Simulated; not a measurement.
# TiAl: a test of stability by relaxation, part 4 of 4

Aim: for TiAl, break the symmetry and see whether a relaxation comes back.

DFT PBEsol, scalar-relativistic, plane waves, PAW. Earlier steps stand in the parts before.

### Step 9. Relaxing from there

input.yaml reads:

```yaml
crystal:
  lattice:
    - [-2.7951585985, 0.0, 0.0]
    - [0.0, 2.7951585985, 4.0387404749]
    - [0.0, 2.7951585985, -4.0387404749]
  atoms:
    - { symbol: Ti, position: [0.0435547202, 0.505194047, 0.4576398535] }
    - { symbol: Ti, position: [0.0435547202, 0.005194047, -0.0423601465] }
    - { symbol: Al, position: [0.4564452798, 0.494805953, 0.0423601465] }
    - { symbol: Al, position: [0.4564452798, -0.005194047, 0.5423601465] }
basis:
  ecutwfc: 420
kpoints:
  mp_grid: { grid: [12, 8, 8] }
hamiltonian:
  xc: pbesol
scf:
  occupations: { method: gaussian, width: 0.15 }
output:
  forces: true
  stress: true
  eigenvalues: true
  write_density: true
  write_potential: true
  elf: true
  volumetric_format: npy
relax:
  adjacent_minimum: "off"
  f_tol: 0.01
  max_steps: 80
  cell: { stress_tol: 0.1 }
```

On the command line:

```bash
$ dft run input.yaml --threads 1 --pin off --max-ram 2560MiB --backend cpu --events-out ev --progress --plain --runs-dir out
```

What it wrote:

```text
Warning: RAYON_NUM_THREADS=1 ignored (pool sized by the plan → 1); use --threads N
Engine: dft, x86_64-unknown-linux-gnu
Pseudopotentials: kind: paw
Pseudopotential: Ti, paw, valence charge 12, recommended cutoff 420 eV (normal), Ti.paw
Pseudopotential: Al, paw, valence charge 3, recommended cutoff 420 eV (normal), Al.paw
Functional definition: PBEsol
  exchange = pbesol_x
  correlation = pbesol_c
Crystal: 4 atoms, lattice volume = 63.109 Å³
Basis set: ecut = 420 eV, 1237 PW (Γ), exchange–correlation on 40×72×72 points (8 copies of the dense FFT grid, shifted against one another)
Bands: 19, of which v1, the nominal top of the filled ones, is band 15 counted from 1 (14 counted from 0)
Symmetry: 2 space group operations
Space group: P1 (ITA 1), of the structure as read, at distance tolerance 4.0e-5 Å
k-points: 388 of 768 (time reversal used)
Non-local potential: Ti, projectors of the file, l = 0: 3, l = 1: 2, l = 2: 3, l = 3: 1
Non-local potential: Al, projectors of the file, l = 0: 2, l = 1: 2, l = 2: 1
PAW form: soft (Blöchl's): semilocal exchange-correlation on the pseudo side does not see the compensation charge
PAW frozen core: Ti, regenerated for the run's functional, and the local potential with it (the file was generated under x = pbe(κ = 0.804, μ = 0.2195149727645171), c = pbe(β = 0.06672455060314922))
PAW frozen core: Al, regenerated for the run's functional, and the local potential with it (the file was generated under x = pbe(κ = 0.804, μ = 0.2195149727645171), c = pbe(β = 0.06672455060314922))
PAW one-centre angular grid: Ti, 590 points (default); XC on 64 Gauss nodes
PAW one-centre angular grid: Al, 110 points (default); XC on 64 Gauss nodes
Initial density: superposition of atomic densities (neutral atoms: chi_scale 0, normalization atom), corrected by the library's trained network
Initial wavefunctions: pseudopotential atomic-orbital guess
Functional: x = pbesol(κ = 0.804, μ = 0.12345679012345678), c = pbesol(β = 0.046)
SCF iter   1: F=—  HF=-5996.905499 eV  |F-HF|=—  |Δ(HF+E_count)|=         —  Δρ=5.27e-3  dr2=1.17e-2  ethr=1.77e-3  ⟨swp⟩=5.3  Hψ=35453  notcnv=0
preconditioner: auto → Kerker (q_TF=auto, 2.410 Å⁻¹)  [metal: Δε(μ)=0.003 eV  Ē_g=4.053 eV  σ=0.150 eV  W_gap=0.01  n_scr=10 (ndim 8)  ℏωp=17.5 eV  f_vac=0.000  D(μ)=3.66/eV (n_scr^D=36)]
SCF iter   2: F=—  HF=-5996.902906 eV  |F-HF|=—  |Δ(HF+E_count)|=   2.59e-3  Δρ=2.57e-3  dr2=3.95e-3  ethr=3.91e-5  ⟨swp⟩=2.0  Hψ=13683  notcnv=0
SCF iter   3: F=—  HF=-5996.902126 eV  |F-HF|=—  |Δ(HF+E_count)|=   7.80e-4  Δρ=6.77e-4  dr2=3.40e-4  ethr=1.32e-5  ⟨swp⟩=2.3  Hψ=9579  notcnv=0
SCF iter   4: F=—  HF=-5996.902049 eV  |F-HF|=—  |Δ(HF+E_count)|=   7.66e-5  Δρ=9.01e-5  dr2=4.96e-6  ethr=1.13e-6  ⟨swp⟩=2.0  Hψ=10019  notcnv=0
SCF iter   5: F=—  HF=-5996.902013 eV  |F-HF|=—  |Δ(HF+E_count)|=   3.61e-5  Δρ=2.44e-5  dr2=3.40e-7  ethr=1.65e-8  ⟨swp⟩=2.2  Hψ=10354  notcnv=0
SCF iter   6: F=-5996.902013 eV  HF=-5996.902013 eV  |F-HF|=1.06e-8  |Δ(HF+E_count)|=   8.59e-8  Δρ=5.22e-6  dr2=1.62e-8  ethr=3.33e-10  ⟨swp⟩=8.1  Hψ=46258  notcnv=0
SCF 1 converged in 6 iterations: F = -5996.902013 eV  dr2 = 1.62e-8
relax step   1: F+E_penalty+E_count = -5996.90201297 eV  Δ(F+E_penalty+E_count) = +0.000e0 eV  max|allowed force component| = 3.185e0 eV/Å  Δτ_max = 0.0000 Å  P = +10.473 GPa  Ω = 63.109 Å³  (6 SCF iters, dr2 threshold 1.00e-7 eV, accepted)
Crystal: 4 atoms, lattice volume = 60.116 Å³
Basis set: ecut = 420 eV, 1169 PW (Γ), exchange–correlation on 40×72×72 points (8 copies of the dense FFT grid, shifted against one another)
Initial density: handed on by an earlier stage of this run
Initial wavefunctions: those handed on with the density
iter 1 solved again at ethr=2.72e-3 eV; its pass at ethr=3.10e-3 eV (dr2=8.17e-1 eV) is discarded
SCF iter   1: F=—  HF=-5998.458502 eV  |F-HF|=—  |Δ(HF+E_count)|=         —  Δρ=2.53e-2  dr2=8.22e-1  ethr=2.72e-3  ⟨swp⟩=1.0  Hψ=48129  notcnv=0
preconditioner: auto → Kerker (q_TF=auto, 2.430 Å⁻¹)  [metal: Δε(μ)=0.002 eV  Ē_g=4.201 eV  σ=0.150 eV  W_gap=0.01  n_scr=10 (ndim 8)  ℏωp=17.9 eV  f_vac=0.000  D(μ)=3.41/eV (n_scr^D=32)]
SCF iter   2: F=—  HF=-5998.302443 eV  |F-HF|=—  |Δ(HF+E_count)|=   1.56e-1  Δρ=1.42e-2  dr2=2.93e-1  ethr=2.72e-3  ⟨swp⟩=2.0  Hψ=8707  notcnv=0
SCF iter   3: F=—  HF=-5998.217711 eV  |F-HF|=—  |Δ(HF+E_count)|=   8.47e-2  Δρ=1.45e-3  dr2=1.42e-3  ethr=9.75e-4  ⟨swp⟩=2.0  Hψ=11548  notcnv=0
SCF iter   4: F=—  HF=-5998.217390 eV  |F-HF|=—  |Δ(HF+E_count)|=   3.21e-4  Δρ=4.64e-4  dr2=1.05e-4  ethr=4.73e-6  ⟨swp⟩=2.2  Hψ=12200  notcnv=0
SCF iter   5: F=—  HF=-5998.217409 eV  |F-HF|=—  |Δ(HF+E_count)|=   1.95e-5  Δρ=1.04e-4  dr2=5.59e-6  ethr=3.49e-7  ⟨swp⟩=2.1  Hψ=9723  notcnv=0
SCF iter   6: F=-5998.217408 eV  HF=-5998.217408 eV  |F-HF|=2.17e-7  |Δ(HF+E_count)|=   1.57e-6  Δρ=2.60e-5  dr2=3.82e-7  ethr=1.33e-9  ⟨swp⟩=10.1  Hψ=63957  notcnv=0
SCF 2 converged in 6 iterations: F = -5998.217408 eV  dr2 = 3.82e-7
  Residual-converged pass: ⟨swp⟩=1.0  Hψ=8928  notcnv=0  max |occ|·‖R‖ = 7.1e-9 eV (tolerance 1.0e-8 eV)  dr2=3.82e-7  dr2_onsite=5.23e-8  max |Δocc| = 1.4e-11
relax step   2: F+E_penalty+E_count = -5998.21740760 eV  Δ(F+E_penalty+E_count) = -1.315e0 eV  max|allowed force component| = 1.029e0 eV/Å  Δτ_max = 0.1643 Å  P = +7.909 GPa  Ω = 60.116 Å³  energy of the carried Pulay correction = +7.234e-4 eV  (6 SCF iters, dr2 threshold 4.00e-7 eV, accepted)
Crystal: 4 atoms, lattice volume = 62.378 Å³
Basis set: ecut = 420 eV, 1227 PW (Γ), exchange–correlation on 40×72×72 points (8 copies of the dense FFT grid, shifted against one another)
iter 1 solved again at ethr=2.51e-4 eV; its pass at ethr=3.10e-3 eV (dr2=7.54e-2 eV) is discarded
SCF iter   1: F=—  HF=-5998.517380 eV  |F-HF|=—  |Δ(HF+E_count)|=         —  Δρ=8.06e-3  dr2=7.53e-2  ethr=2.51e-4  ⟨swp⟩=1.0  Hψ=46812  notcnv=0
preconditioner: auto → Kerker (q_TF=auto, 2.415 Å⁻¹)  [metal: Δε(μ)=0.001 eV  Ē_g=4.067 eV  σ=0.150 eV  W_gap=0.00  n_scr=10 (ndim 8)  ℏωp=17.6 eV  f_vac=0.000  D(μ)=3.50/eV (n_scr^D=34)]
SCF iter   2: F=—  HF=-5998.503284 eV  |F-HF|=—  |Δ(HF+E_count)|=   1.41e-2  Δρ=4.65e-3  dr2=2.81e-2  ethr=2.51e-4  ⟨swp⟩=1.0  Hψ=7373  notcnv=0
SCF iter   3: F=—  HF=-5998.495176 eV  |F-HF|=—  |Δ(HF+E_count)|=   8.11e-3  Δρ=3.39e-4  dr2=6.61e-5  ethr=9.37e-5  ⟨swp⟩=2.0  Hψ=9926  notcnv=0
SCF iter   4: F=—  HF=-5998.495160 eV  |F-HF|=—  |Δ(HF+E_count)|=   1.64e-5  Δρ=1.34e-4  dr2=7.80e-6  ethr=2.20e-7  ⟨swp⟩=2.1  Hψ=12127  notcnv=0
SCF iter   5: F=—  HF=-5998.495159 eV  |F-HF|=—  |Δ(HF+E_count)|=   5.39e-7  Δρ=3.51e-5  dr2=8.33e-7  ethr=2.60e-8  ⟨swp⟩=2.9  Hψ=13167  notcnv=0
SCF iter   6: F=-5998.495159 eV  HF=-5998.495159 eV  |F-HF|=2.76e-8  |Δ(HF+E_count)|=   1.95e-7  Δρ=9.16e-6  dr2=5.04e-8  ethr=1.33e-9  ⟨swp⟩=9.5  Hψ=51098  notcnv=0
SCF 3 converged in 6 iterations: F = -5998.495159 eV  dr2 = 5.04e-8
relax step   3: F+E_penalty+E_count = -5998.49515893 eV  Δ(F+E_penalty+E_count) = -2.778e-1 eV  max|allowed force component| = 4.036e-1 eV/Å  Δτ_max = 0.0490 Å  P = +1.671 GPa  Ω = 62.378 Å³  energy of the carried Pulay correction = +1.734e-4 eV  (6 SCF iters, dr2 threshold 4.00e-7 eV, accepted)
Crystal: 4 atoms, lattice volume = 63.079 Å³
iter 1 solved again at ethr=2.01e-4 eV; its pass at ethr=3.10e-3 eV (dr2=6.02e-2 eV) is discarded
SCF iter   1: F=—  HF=-5998.570910 eV  |F-HF|=—  |Δ(HF+E_count)|=         —  Δρ=6.56e-3  dr2=6.02e-2  ethr=2.01e-4  ⟨swp⟩=1.0  Hψ=46282  notcnv=0
preconditioner: auto → Kerker (q_TF=auto, 2.410 Å⁻¹)  [metal: Δε(μ)=0.003 eV  Ē_g=4.053 eV  σ=0.150 eV  W_gap=0.01  n_scr=10 (ndim 8)  ℏωp=17.5 eV  f_vac=0.000  D(μ)=3.50/eV (n_scr^D=32)]
SCF iter   2: F=—  HF=-5998.559882 eV  |F-HF|=—  |Δ(HF+E_count)|=   1.10e-2  Δρ=3.82e-3  dr2=2.27e-2  ethr=2.01e-4  ⟨swp⟩=1.0  Hψ=7374  notcnv=0
SCF iter   3: F=—  HF=-5998.553485 eV  |F-HF|=—  |Δ(HF+E_count)|=   6.40e-3  Δρ=2.66e-4  dr2=2.73e-5  ethr=7.56e-5  ⟨swp⟩=2.0  Hψ=9926  notcnv=0
SCF iter   4: F=—  HF=-5998.553477 eV  |F-HF|=—  |Δ(HF+E_count)|=   8.21e-6  Δρ=1.00e-4  dr2=4.39e-6  ethr=9.09e-8  ⟨swp⟩=2.1  Hψ=12489  notcnv=0
SCF iter   5: F=—  HF=-5998.553477 eV  |F-HF|=—  |Δ(HF+E_count)|=   4.57e-8  Δρ=2.67e-5  dr2=4.70e-7  ethr=1.46e-8  ⟨swp⟩=2.5  Hψ=11193  notcnv=0
SCF iter   6: F=-5998.553477 eV  HF=-5998.553477 eV  |F-HF|=2.12e-8  |Δ(HF+E_count)|=   1.16e-7  Δρ=7.25e-6  dr2=3.35e-8  ethr=1.33e-9  ⟨swp⟩=9.0  Hψ=48491  notcnv=0
SCF 4 converged in 6 iterations: F = -5998.553477 eV  dr2 = 3.35e-8
relax step   4: F+E_penalty+E_count = -5998.55347678 eV  Δ(F+E_penalty+E_count) = -5.832e-2 eV  max|allowed force component| = 4.402e-3 eV/Å  Δτ_max = 0.0379 Å  P = +0.050 GPa  Ω = 63.079 Å³  energy of the carried Pulay correction = +6.883e-6 eV  (6 SCF iters, dr2 threshold 4.00e-7 eV, accepted)
Crystal: 4 atoms, lattice volume = 63.101 Å³
iter 1 solved again at ethr=1.55e-7 eV; its pass at ethr=3.10e-3 eV (dr2=4.65e-5 eV) is discarded
SCF iter   1: F=—  HF=-5998.554198 eV  |F-HF|=—  |Δ(HF+E_count)|=         —  Δρ=3.92e-4  dr2=5.57e-5  ethr=1.55e-7  ⟨swp⟩=2.4  Hψ=44763  notcnv=0
preconditioner: auto → Kerker (q_TF=auto, 2.410 Å⁻¹)  [metal: Δε(μ)=0.012 eV  Ē_g=4.043 eV  σ=0.150 eV  W_gap=0.05  n_scr=10 (ndim 8)  ℏωp=17.5 eV  f_vac=0.000  D(μ)=3.49/eV (n_scr^D=32)]
SCF iter   2: F=—  HF=-5998.554173 eV  |F-HF|=—  |Δ(HF+E_count)|=   2.55e-5  Δρ=2.21e-4  dr2=2.02e-5  ethr=1.55e-7  ⟨swp⟩=1.0  Hψ=7372  notcnv=0
SCF iter   3: F=—  HF=-5998.554170 eV  |F-HF|=—  |Δ(HF+E_count)|=   2.63e-6  Δρ=2.26e-5  dr2=4.09e-7  ethr=6.74e-8  ⟨swp⟩=2.2  Hψ=9500  notcnv=0
iter 4 did not close the SCF: its close was put off for the readings that it lacked (scf_convergence_deferred on its scf_iter line)
SCF iter   4: F=-5998.554170 eV  HF=-5998.554170 eV  |F-HF|=2.13e-8  |Δ(HF+E_count)|=   1.39e-7  Δρ=6.95e-6  dr2=3.18e-8  ethr=1.36e-9  ⟨swp⟩=2.0  Hψ=9968  notcnv=0
iter 5 did not close the SCF: its close was put off for the readings that it lacked (scf_convergence_deferred on its scf_iter line)
SCF iter   5: F=-5998.554170 eV  HF=-5998.554170 eV  |F-HF|=2.23e-9  |Δ(HF+E_count)|=   7.95e-9  Δρ=2.49e-6  dr2=3.21e-9  ethr=1.06e-10  ⟨swp⟩=2.3  Hψ=12342  notcnv=0
SCF iter   6: F=-5998.554170 eV  HF=-5998.554170 eV  |F-HF|=6.73e-11  |Δ(HF+E_count)|=  7.08e-10  Δρ=4.84e-7  dr2=1.56e-10  ethr=1.07e-11  ⟨swp⟩=3.8  Hψ=36048  notcnv=0
SCF 5 converged in 6 iterations: F = -5998.554170 eV  dr2 = 1.56e-10
relax step   5: F+E_penalty+E_count = -5998.55416979 eV  Δ(F+E_penalty+E_count) = -6.930e-4 eV  max|allowed force component| = 2.477e-4 eV/Å  Δτ_max = 0.0007 Å  P = +0.007 GPa  Ω = 63.101 Å³  energy of the carried Pulay correction = +1.826e-6 eV  (6 SCF iters, dr2 threshold 4.00e-7 eV, accepted)
Initial wavefunctions: pseudopotential atomic-orbital guess (no wavefunctions were taken with the density)
iter 1 solved again at ethr=8.44e-9 eV; its pass at ethr=3.10e-3 eV (dr2=2.53e-6 eV) is discarded
SCF iter   1: F=—  HF=-5998.554189 eV  |F-HF|=—  |Δ(HF+E_count)|=         —  Δρ=1.73e-6  dr2=5.96e-10  ethr=8.44e-9  ⟨swp⟩=3.5  Hψ=54293  notcnv=0
iter 2 did not close the SCF: its close was put off for the readings that it lacked (scf_convergence_deferred on its scf_iter line)
SCF iter   2: F=-5998.554167 eV  HF=-5998.554167 eV  |F-HF|=1.63e-10  |Δ(HF+E_count)|=   2.12e-5  Δρ=1.05e-6  dr2=1.57e-10  ethr=1.99e-12  ⟨swp⟩=3.0  Hψ=15681  notcnv=0
iter 3 did not close the SCF: its close was put off for the readings that it lacked (scf_convergence_deferred on its scf_iter line)
SCF iter   3: F=-5998.554167 eV  HF=-5998.554167 eV  |F-HF|=5.46e-11  |Δ(HF+E_count)|=  1.26e-10  Δρ=6.03e-7  dr2=5.90e-11  ethr=1.00e-12  ⟨swp⟩=1.0  Hψ=7372  notcnv=0
iter 4 did not close the SCF: its close was put off for the readings that it lacked (scf_convergence_deferred on its scf_iter line)
SCF iter   4: F=-5998.554167 eV  HF=-5998.554167 eV  |F-HF|=4.55e-12  |Δ(HF+E_count)|=  6.09e-11  Δρ=6.74e-8  dr2=2.49e-12  ethr=1.00e-12  ⟨swp⟩=1.0  Hψ=7372  notcnv=0
iter 5 did not close the SCF: its close was put off for the readings that it lacked (scf_convergence_deferred on its scf_iter line)
SCF iter   5: F=-5998.554167 eV  HF=-5998.554167 eV  |F-HF|=1.82e-12  |Δ(HF+E_count)|=  3.64e-12  Δρ=2.62e-8  dr2=2.82e-13  ethr=1.00e-12  ⟨swp⟩=1.0  Hψ=7372  notcnv=0
SCF iter   6: F=-5998.554167 eV  HF=-5998.554167 eV  |F-HF|=1.82e-12  |Δ(HF+E_count)|=    0.00e0  Δρ=4.08e-9  dr2=7.55e-15  ethr=1.00e-12  ⟨swp⟩=2.6  Hψ=22763  notcnv=0
SCF 6 converged in 6 iterations: F = -5998.554167 eV  dr2 = 7.55e-15
relax step   6: F+E_penalty+E_count = -5998.55416743 eV  Δ(F+E_penalty+E_count) = +2.363e-6 eV  max|allowed force component| = 2.517e-4 eV/Å  Δτ_max = 0.0000 Å  P = +0.007 GPa  Ω = 63.101 Å³  stress off target by 4.16e-2 GPa  SCF on the basis re-selected at this cell (its energy is not comparable with the rows above)  (6 SCF iters)
basis re-selected at this cell: Δ(F+E_penalty+E_count) = +2.363e-6 eV, ΔP = +0.000 GPa vs the last step (what re-selecting the basis moved, of the pressure what is left beyond the Pulay correction that the steps carried, after the strain that the cell walked since its last selection, with what the two solves' SCF thresholds leave and, on support functions, any second-order correction that the steps lacked; it is no measure of the basis error at this ecutwfc). This SCF's stress stands 4.16e-2 GPa from its target on what of the cell is left free (relax.cell.stress_tol is 1.00e-1 GPa) and its largest allowed force component is 2.52e-4 eV/Å (relax.f_tol is 1.00e-2 eV/Å): within both
SCF converged after 6 iterations
Free energy (F): -5998.554167 eV
Harris-Foulkes:  -5998.554167 eV  (|F-HF|=1.82e-12)
Internal energy: -5998.514928 eV  (E = F + TS)
E sigma→0 (E₀):  -5998.534548 eV
Entropy (-TS):   -0.039239 eV (-9.810 meV/atom)
Fermi energy:    11.245840 eV
--- Per-component energies (eV) ---
  E_band       = -318.464510
  E_kinetic    = 594.792559
  E_local      = -2128.136397  (includes V_loc(G=0)·N_el)
  E_nonlocal   = 41.134355
  E_hartree    = 913.673238
  E_xc         = -273.986115
  E_vxc        = -303.642558  (∫ρ·V_xc dr)
  E_paw        = -2955.852971  (= ΣΔE_a)
  E_vpaw       = -349.959179  (= ΣTr[D̂ρ^β])
  E_aug_tail   = 0.000233  (compensation charges beyond the density's cutoff)
  E_ewald      = -2190.456876
  E_core_change = 0.317047  (= ΣΔE_core)
  E_smearing   = -0.039239  (= −TS)
  E_closure    = -0.000000  (closes the sum)
  Σ components = -5998.554167   (vs F -5998.554167, Δ=0.00e0)
--- Forces (eV/Å), atoms counted from 1 ---
  atom   1  Ti     0.00015895     0.00012261    -0.00025170
  atom   2  Ti     0.00015895     0.00012261    -0.00025170
  atom   3  Al    -0.00015895    -0.00012262     0.00025169
  atom   4  Al    -0.00015895    -0.00012262     0.00025169
  max |Σ_I F_I| component: 1.03e-8 eV/Å
--- Stress (GPa, compression-positive) ---
        0.018981       0.025610       0.003411
        0.025610       0.011725       0.002798
        0.003411       0.002798      -0.009942
  P = ⅓ Tr σ = 0.0069 GPa (0.069 kbar)
--- Band table (eV; the first three rows and the last of 388) ---
  k-point 0: bands = ["-45.0583", "-44.9909", "-21.6315", "-21.5640", "-21.5130", "-21.1079", "-21.1033", "-21.0599", "2.1005", "6.2775", "8.2858", "9.3105", "10.0310", "10.1380", "10.3672", "10.9291", "12.6572", "13.0547", "13.4776"]
  k-point 1: bands = ["-45.0558", "-44.9935", "-21.6121", "-21.5623", "-21.5152", "-21.1241", "-21.1061", "-21.0617", "2.2161", "6.0147", "8.4742", "9.2023", "9.4824", "10.4060", "10.6683", "10.9469", "12.7126", "13.1036", "13.4759"]
  k-point 2: bands = ["-45.0485", "-45.0008", "-21.5573", "-21.5566", "-21.5213", "-21.1831", "-21.1009", "-21.0670", "2.5560", "5.3868", "8.5847", "8.9441", "9.4346", "10.5075", "10.9835", "10.9845", "12.8549", "13.2454", "13.4740"]
  k-point 387: bands = ["-44.9918", "-44.9281", "-21.6308", "-21.5584", "-21.5568", "-21.5137", "-21.4389", "-21.0560", "6.2661", "7.9666", "8.2821", "10.0258", "10.1245", "10.7939", "10.8086", "10.8232", "11.0048", "11.0104", "12.6525"]
--- Relaxed structure (5 steps of the walk, 5 accepted, 1 SCFs on fresh bases) ---
  F+E_penalty+E_count = -5998.55416743 eV   max|allowed force component| = 2.517e-4 eV/Å   (the final SCF, on the basis selected at the relaxed cell)
  cell:  # Å, volume = 63.1009 Å³
    - [-2.7989808755960257, 0.0008518353327097104, 3.9517934599190574e-5]
    - [-0.0009089350200175618, 2.7955201055367125, 4.0321096894840105]
    - [-0.000794735645401859, 2.7956136836228804, -4.032174453633579]
  atoms:
    - { symbol: Ti, position: [6.064309409445168e-6, 0.500000196701834, 0.4999951153207716] }
    - { symbol: Ti, position: [6.0643094094451356e-6, 1.9670183392642231e-7, -4.884679228510163e-6] }
    - { symbol: Al, position: [0.4999939356905905, 0.49999980329816607, 4.8846792284895635e-6] }
    - { symbol: Al, position: [0.4999939356905905, -1.9670183387665574e-7, 0.5000048846792284] }
```

Run time: 4.8 min. Hardware: 1 thread of Intel Xeon Platinum 8259CL at 2.50GHz (Skylake/Cascade Lake), shared host; peak memory 0.82 GiB.

Relaxation path:

```csv
step,E - E(step 1) (eV/cell),largest force component (eV/Å),pressure (GPa),volume (Å³)
1,0.0000,3.1850,10.47,63.11
2,-1.3154,1.0293,7.91,60.12
3,-1.5931,0.4036,1.67,62.38
4,-1.6515,0.0044,0.05,63.08
5,-1.6522,0.0002,0.01,63.10
6,-1.6522,0.0003,0.01,63.10
```

Step 1 is the start. Step 6 repeats the geometry before it on a plane-wave basis chosen anew for that cell, so its energy need not be comparable with the rows above.

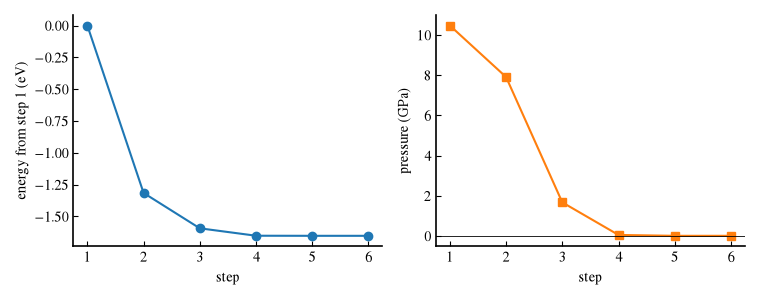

Energy and pressure along the relaxation.

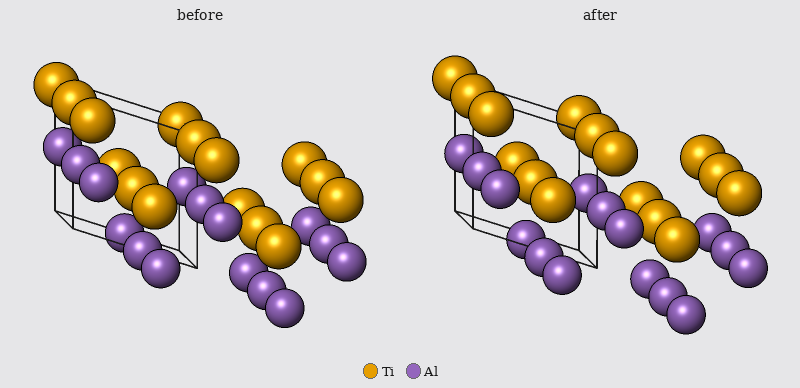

The structure before (left) and after (right) the relaxation, drawn at the same scale.

|  | before | after | change |
| --- | --- | --- | --- |
| a (Å) | 2.795 | 2.799 | +0.1 % |
| b (Å) | 4.912 | 4.906 | -0.1 % |
| c (Å) | 4.912 | 4.907 | -0.1 % |
| α (°) | 110.63 | 110.53 | -0.1 % |
| β (°) | 90.00 | 89.98 | 0.0 % |
| γ (°) | 90.00 | 89.98 | 0.0 % |
| volume (Å³/atom) | 15.78 | 15.78 | 0.0 % |
| shortest distance (Å) | 2.328 | 2.796 | +20.1 % |
| space group (0.01 Å) | P1 | P4/mmm | changed |

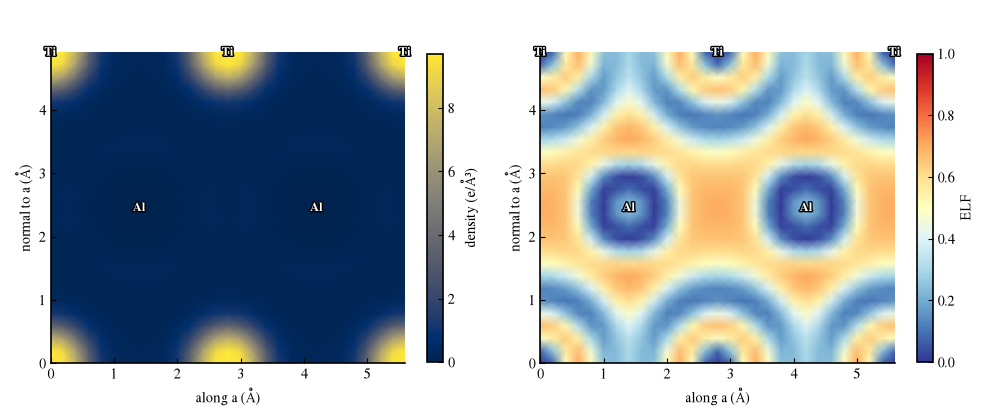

Density (left) and ELF (right) in a lattice plane of the grid's cell (edges 2.80 and 4.91 Å, at 0.000 of the third edge), which holds Ti and Al. Only atoms in the plane are labelled. Both are smooth fields of the valence electrons: close to the nuclei they are not physical.

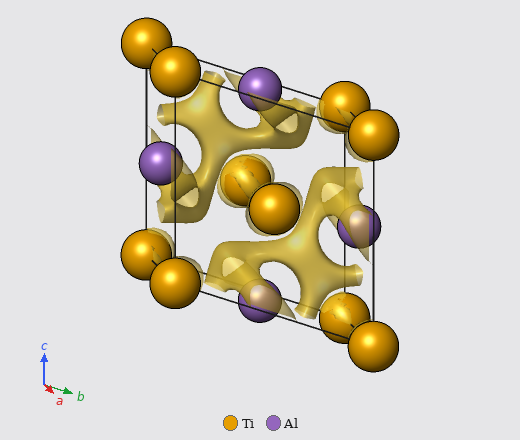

Surface of ELF = 0.64, drawn in one cell.

Maxima of ELF outside the ion cores: 0.76 beside Al, off the lines to its neighbours, 1.2 Å from Al; 0.70 on the Al–Al line, 1.4 Å from Al.

### Step 10. Results

This closing draws on all 4 parts. Changes of volume or cell count from the first structure of part 1.

| quantity | value |
| --- | --- |
| cost of the disturbance (test of stability by relaxation, step 3) | 172.2 meV/atom |
| end of the relaxation, from the reference (test of stability by relaxation, step 3) | -0.0 meV/atom |
| final space group (test of stability by relaxation, step 3) | P4/mmm (tolerance 0.05 Å; reference P4/mmm) |
| volume change (test of stability by relaxation, step 3) | -0.00 % |
| cost of the disturbance (test of stability by relaxation, step 7) | 413.0 meV/atom |
| end of the relaxation, from the reference (test of stability by relaxation, step 7) | -0.0 meV/atom |
| final space group (test of stability by relaxation, step 7) | P4/mmm (tolerance 0.05 Å; reference P4/mmm) |
| volume change (test of stability by relaxation, step 7) | -0.01 % |

What this shows: Test of stability by relaxation, step 3: it comes back to the reference (within 1.5 meV/atom), so the structure resists this disturbance. Test of stability by relaxation, step 7: the relaxation returns to the undisturbed structure, within 1.5 meV/atom: a sign of a true local minimum against this disturbance.
